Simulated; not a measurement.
# How many bands does the GW gap of KLaMgWO6 (F-43m) need?, part 2 of 2

Aim: see how the G0W0 gap of KLaMgWO6 (F-43m) on PBE moves with empty bands and screening cutoff, and what each rung costs.

G0W0 on PBE, plane waves, PAW; PAW set soft_1. Known limits of the many-body steps: not at the basis limit; f levels unsure; no spin-orbit coupling; coarse k mesh.

So far. Step 4 (700 empty bands, screening to 180 eV): Against the run with 4×4×4 mesh, 325 empty bands, screening to 108 eV, PAW set soft_1 files, the gap moves by +0.03 eV.

## (5) Changing the k mesh: 2×2×2 mesh, 325 empty bands, screening to 108 eV, PAW set soft_1 files

A second mesh at equal bands and cutoff isolates the sampling error. Bands and cutoff differ from the step before, so it is read against an earlier run that matches them.

Contents of input.yaml:

```yaml
crystal:
  lattice:
    - [0.0, 3.99643456, 3.99643456]
    - [3.99643456, 0.0, 3.99643456]
    - [3.99643456, 3.99643456, 0.0]
  atoms:
    - { symbol: K, position: [0.75, 0.75, 0.75] }
    - { symbol: La, position: [0.25, 0.25, 0.25] }
    - { symbol: Mg, position: [0.0, 0.0, 0.0] }
    - { symbol: W, position: [0.5, 0.5, 0.5] }
    - { symbol: O, position: [0.74286857, 0.25713143, 0.25713143] }
    - { symbol: O, position: [0.25713143, 0.74286857, 0.74286857] }
    - { symbol: O, position: [0.74286857, 0.74286857, 0.25713143] }
    - { symbol: O, position: [0.25713143, 0.25713143, 0.74286857] }
    - { symbol: O, position: [0.25713143, 0.74286857, 0.25713143] }
    - { symbol: O, position: [0.74286857, 0.25713143, 0.74286857] }
kpoints:
  mp_grid: { grid: [2, 2, 2] }
hamiltonian:
  xc: pbe
  pseudopotentials: { kind: paw, paw: { folder: soft_1 } }
scf:
  occupations: { method: fixed }
gw:
  n_empty_bands: 325
  ecut_chi: 108
  qp_bands: [v3, c3]
  qp_kpoints: band_edges
  screening: { model: contour_deformation }
```

On the command line:

```bash
$ dft run input.yaml --threads 2 --pin off --max-ram 92160MiB --backend cuda --events-out ev --progress --plain --runs-dir out --devices 1 --max-vram 13GiB
```

Numbers of over 12 decimals in the logs are rounded to 6 here.

Log:

```text
GPUs: using 1 of 1 available (devices: 1).
[...]
GPU FFT provider: cuFFT
GPU libraries: cuBLAS 13.8.2, cuFFT 12.4.0, cuSOLVER 12.3.4
Crystal: 10 atoms, lattice volume = 127.658 Å³
Basis set: ecut = 420 eV, 2445 PW (Γ)
Bands: 50, of which v1, the nominal top of the filled ones, is band 40 counted from 1 (39 counted from 0)
Symmetry: 24 space group operations
[...]
k-points: 3 of 8
[...]
2    39      8.3844   -25.9260     4.9332   -20.5171  0.7223     7.9034     7.9087  root
     2    40      9.1113   -25.9242     4.8206   -20.7169  0.7233     8.7215     8.7246  root
     2    41     11.6426   -15.2165    -5.6290   -22.4503  0.7534    13.3137    13.2474  root
     2    42     12.2982   -20.3054   -10.9252   -34.3534  0.6546    16.2205    15.4211  root ?
     2    43     12.3066   -20.3482   -10.5981   -34.0407  0.6581    16.1515    15.4010  root ?
[key lines of the parts left out:]
SCF converged after 10 iterations
Free energy (F): -23513.289404 eV
Fermi energy:    9.154347 eV
```

It took 10 s on 1 × NVIDIA H100 80GB HBM3 (shared by 6 runs) with 2 threads of AMD EPYC 7R13 (Zen 3), shared host; peak memory 1.2 GiB; 7.7 s of CPU time.

Numbers from this step:

```yaml
bands_summed: 365
rpa_eps_infinity_on_this_mesh_eigenvalues: 5.481, 5.481, 5.481
plane_waves_in_the_screening_matrix: 331
g0w0_gap_on_the_mesh: 4.265 eV
k_of_the_valence_top: 0, 0, 0
k_of_the_conduction_bottom: 0, 0, 0
starting_gap_on_the_mesh: 2.488 eV
least_direct_g0w0_gap_on_the_computed_points: 4.265 eV
```

Against the run with 4×4×4 mesh, 325 empty bands, screening to 108 eV, PAW set soft_1 files, the gap moves by −0.10 eV, while the start moved by −0.04 eV.

## (6) Changing the frequency model: 4×4×4 mesh, 700 empty bands, screening to 180 eV, plasmon pole, PAW set soft_1 files

A plasmon pole stands in for the full frequency dependence of the screening; this run shows what that costs in accuracy. Bands and cutoff differ from the step before, so it is read against an earlier run that matches them.

input.yaml, as its differences from that of step 5:

```diff
@@ -17,3 +17,3 @@
 kpoints:
-  mp_grid: { grid: [2, 2, 2] }
+  mp_grid: { grid: [4, 4, 4] }
 hamiltonian:
@@ -24,6 +24,6 @@
 gw:
-  n_empty_bands: 325
-  ecut_chi: 108
+  n_empty_bands: 700
+  ecut_chi: 180.0
   qp_bands: [v3, c3]
   qp_kpoints: band_edges
-  screening: { model: contour_deformation }
+  screening: { model: godby_needs }
```

Log:

```text
GPUs: using 1 of 1 available (devices: 1).
[...]
GPU FFT provider: cuFFT
GPU libraries: cuBLAS 13.8.2, cuFFT 12.4.0, cuSOLVER 12.3.4
Crystal: 10 atoms, lattice volume = 127.658 Å³
Basis set: ecut = 420 eV, 2445 PW (Γ)
Bands: 50, of which v1, the nominal top of the filled ones, is band 40 counted from 1 (39 counted from 0)
Symmetry: 24 space group operations
[...]
k-points: 8 of 64 (time reversal used)
[...]
7    39      8.5158   -25.3569     4.5497   -20.2065  0.7676     7.9127     7.9151  root
     7    40      8.7531   -25.4499     4.6188   -20.2459  0.7667     8.1655     8.1679  root
     7    41     12.0032   -18.3404    -7.2399   -28.6036  0.7870    15.0811    15.0266  root
     7    42     12.2586   -18.2452    -7.3784   -28.6635  0.7867    15.3470    15.2985  root
     7    43     12.2680   -20.3286    -9.3790   -33.9462  0.7767    16.6507    16.5065  root ?
[key lines of the parts left out:]
SCF converged after 10 iterations
Free energy (F): -23513.535374 eV
Fermi energy:    9.110940 eV
```

Wall time 52 s (1 × NVIDIA H100 80GB HBM3 (shared by 6 runs) with 2 threads); peak memory 4.4 GiB.

This step gave:

* bands summed: 740
* plasmon-pole fit frequency: 29.40 eV
* RPA ε∞ on this mesh (eigenvalues): 4.670, 4.670, 4.670
* plane waves in the screening matrix: 725
* G0W0 gap on the mesh: 4.419 eV
* k of the valence top: 0, 0, 0
* k of the conduction bottom: 0, 0, 0
* starting gap on the mesh: 2.524 eV
* least direct G0W0 gap on the computed points: 4.419 eV

Against the run with 4×4×4 mesh, 700 empty bands, screening to 180 eV, PAW set soft_1 files, the gap moves by +0.03 eV.

## (7) Changing the files and raising the bands: 4×4×4 mesh, 1037 empty bands, screening to 234 eV, hard PAW files

Other atomic data (hard PAW) test the pseudisation: the cutoff goes from 420 to 930 eV and the valence electrons from 80 to 94, which opens shells that were frozen. Bands and screening cutoff change too, so the step is no clean test of the files.

This step: G0W0 on PBE, plane waves, PAW.

input.yaml, as its differences from that of step 6:

```diff
@@ -20,3 +20,3 @@
   xc: pbe
-  pseudopotentials: { kind: paw, paw: { folder: soft_1 } }
+  pseudopotentials: { kind: paw, source: dft }
 scf:
@@ -24,6 +24,6 @@
 gw:
-  n_empty_bands: 700
-  ecut_chi: 180.0
+  n_empty_bands: 1037
+  ecut_chi: 234.0
   qp_bands: [v3, c3]
   qp_kpoints: band_edges
-  screening: { model: godby_needs }
+  screening: { model: contour_deformation }
```

Log:

```text
GPUs: using 1 of 1 available (devices: 1).
[...]
GPU FFT provider: cuFFT
GPU libraries: cuBLAS 13.8.2, cuFFT 12.4.0, cuSOLVER 12.3.4
Crystal: 10 atoms, lattice volume = 127.658 Å³
Basis set: ecut = 930 eV, 8291 PW (Γ)
Bands: 57, of which v1, the nominal top of the filled ones, is band 47 counted from 1 (46 counted from 0)
Symmetry: 24 space group operations
[...]
k-points: 8 of 64 (time reversal used)
[...]
7    46      9.2239   -25.3574     4.3216   -20.2020  0.7172     8.3739     8.3900  root
     7    47      9.4611   -25.4547     4.3831   -20.2456  0.7159     8.6193     8.6351  root
     7    48     12.7271   -18.2606    -7.8930   -28.4251  0.7054    15.2548    14.9986  root ?
     7    49     12.9825   -17.8803    -7.7458   -27.7598  0.7040    15.3313    15.1162  root ?
     7    50     12.9993   -20.2874   -10.7081   -33.8714  0.6629    16.5382    15.8752  root ?
[key lines of the parts left out:]
SCF converged after 10 iterations
Free energy (F): -31037.378808 eV
Fermi energy:    9.818845 eV
```

It took 1.7 min on 1 × NVIDIA H100 80GB HBM3 (shared by 6 runs) with 2 threads; peak memory 4.3 GiB; 2.8 min of CPU time.

This step gave:

```yaml
bands_summed: 1084
rpa_eps_infinity_on_this_mesh_eigenvalues: 4.666, 4.666, 4.666
plane_waves_in_the_screening_matrix: 1037
g0w0_gap_on_the_mesh: 4.409 eV
k_of_the_valence_top: 0, 0, 0
k_of_the_conduction_bottom: 0, 0, 0
starting_gap_on_the_mesh: 2.533 eV
least_direct_g0w0_gap_on_the_computed_points: 4.409 eV
```

Against the run with 4×4×4 mesh, 700 empty bands, screening to 180 eV, PAW set soft_1 files, the gap moves by +0.017 eV.

## (8) Side by side

Times are wall times on 1 × NVIDIA H100 80GB HBM3 (shared by 6 runs) with 2 threads of AMD EPYC 7R13 (Zen 3), shared host, good to a factor of about two.

| mesh | files | frequency | bands summed | cutoff (eV) | start (eV) | G0W0 (eV) | time | host memory (GiB) |
| --- | --- | --- | --- | --- | --- | --- | --- | --- |
| 4×4×4 | PAW set soft_1 | contour deformation | 155 | 54 | 2.524 | 4.499 | 12 s | 1.2 |
| 4×4×4 | PAW set soft_1 | contour deformation | 365 | 108 | 2.524 | 4.363 | 15 s | 1.5 |
| 4×4×4 | PAW set soft_1 | contour deformation | 740 | 180 | 2.524 | 4.392 | 23 s | 2.2 |
| 2×2×2 | PAW set soft_1 | contour deformation | 365 | 108 | 2.488 | 4.265 | 10 s | 1.2 |
| 4×4×4 | PAW set soft_1 | plasmon pole | 740 | 180 | 2.524 | 4.419 | 52 s | 4.4 |
| 4×4×4 | hard PAW | contour deformation | 1084 | 234 | 2.533 | 4.409 | 1.7 min | 4.3 |

The parts of the quasiparticle energy at the two band edges (eV; QP = start + Σx + Σc − Vxc):

| run | edge | start | Σx | Σc | Vxc | Z | QP |
| --- | --- | --- | --- | --- | --- | --- | --- |
| 155 bands | valence top | 9.11 | -25.99 | 4.94 | -20.93 | 0.73 | 8.99 |
| 155 bands | conduction bottom | 11.86 | -14.88 | -4.17 | -20.68 | 0.78 | 13.49 |
| 365 bands | valence top | 9.11 | -25.99 | 4.69 | -20.93 | 0.73 | 8.74 |
| 365 bands | conduction bottom | 11.86 | -14.88 | -4.56 | -20.68 | 0.77 | 13.10 |
| 740 bands | valence top | 9.11 | -25.99 | 4.46 | -20.93 | 0.72 | 8.51 |
| 740 bands | conduction bottom | 11.86 | -14.88 | -4.76 | -20.68 | 0.77 | 12.90 |

 Where G0W0 reorders the edges (155 bands, 365 bands and 740 bands), the two states listed lie further apart at the start than the starting gap.

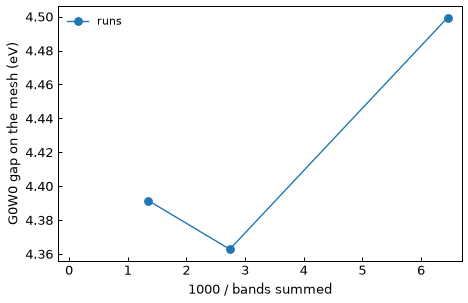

The gap against one over the number of bands.

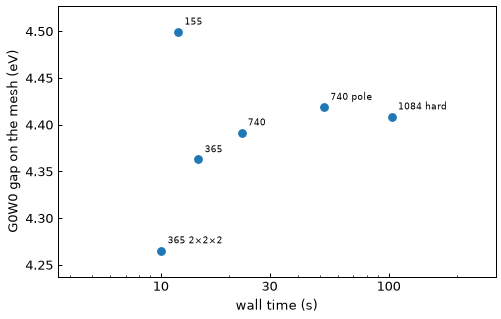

Result against wall time.

## (9) Summary of results

* 155 bands, 54 eV: 4.499 eV
* 365 bands, 108 eV: 4.363 eV
* 740 bands, 180 eV: 4.392 eV
* mesh and start: 4×4×4, PBE

**Reading.** From 155 to 740 bands the gap moves by −0.11 eV. Σc changes by −0.48 eV at the valence top and −0.59 eV at the conduction bottom, so the levels themselves move more than the gap between them. The gap turns back along the series, so no limit is drawn from it. On the 2×2×2 mesh in place of 4×4×4 the gap differs by −0.10 eV, of which −0.04 eV is already in the start. The plasmon-pole model gives +0.03 eV against contour deformation, 1 % of the correction, and saved no time in this program. With hard PAW files and 1084 bands the gap is 4.41 eV. Empty 4f levels lie among the conduction bands. Their place in the start is unsure; it enters the screening, and the edge itself where they lie low. The many-body steps are scalar-relativistic: spin-orbit coupling is not in them.

[Paths, hosts, dates, memory and timing lines, banners, echoed tables and standing remarks are left out of the program output.]

[Logs are printed without paths, hosts, clocks, repeated set-up lines and the standing remarks that a program may print on its own settings, such as how far it seeks lower states.]

[Runs of the session that timed out or met a known fault of the program may be left out.]

[Cells called generated may have been cut or substituted from an entry of the Crystallography Open Database or the Materials Project.]

[Hosts, paths, dates, database ids (printed as entryN), source tags and the programs' standing remarks are cut or masked in the printed files.]
